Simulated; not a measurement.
# SnO: electron bands

Three layers of SnO; a = 3.871 Å in the plane. These bands were calculated with the PBEsol functional and spin–orbit coupling (a plane-wave cutoff of 420 eV and 10 × 10 × 1 k-points). Zero is the top of the valence band.

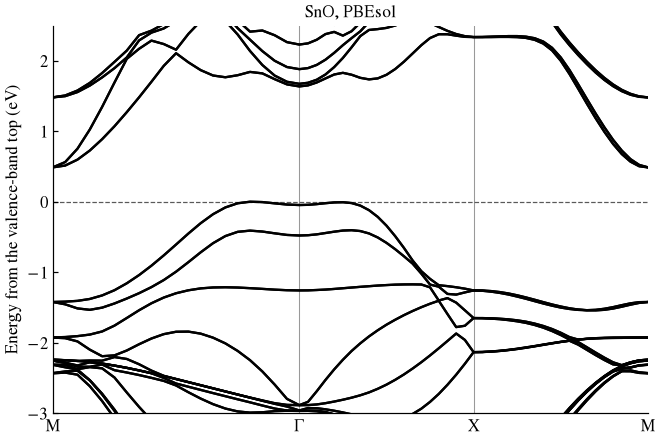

Along this path the valence-band top lies between Γ and M (about 20 % of the way from Γ) and the conduction-band bottom at M. The gap between them is 0.49 eV and indirect; the smallest vertical gap is 1.68 eV, at Γ. Another maximum, between Γ and X (about 25 % of the way from Γ), lies only 7 meV lower. PBEsol as a rule gives too small a gap, so the measured one is probably larger.

Run time: 18 min on 4 threads of Arm Neoverse V1, shared host (SCF and bands, PBEsol, spin-orbit, SnO, 12 atoms, k-mesh 10×10×1, cutoff 420 eV).
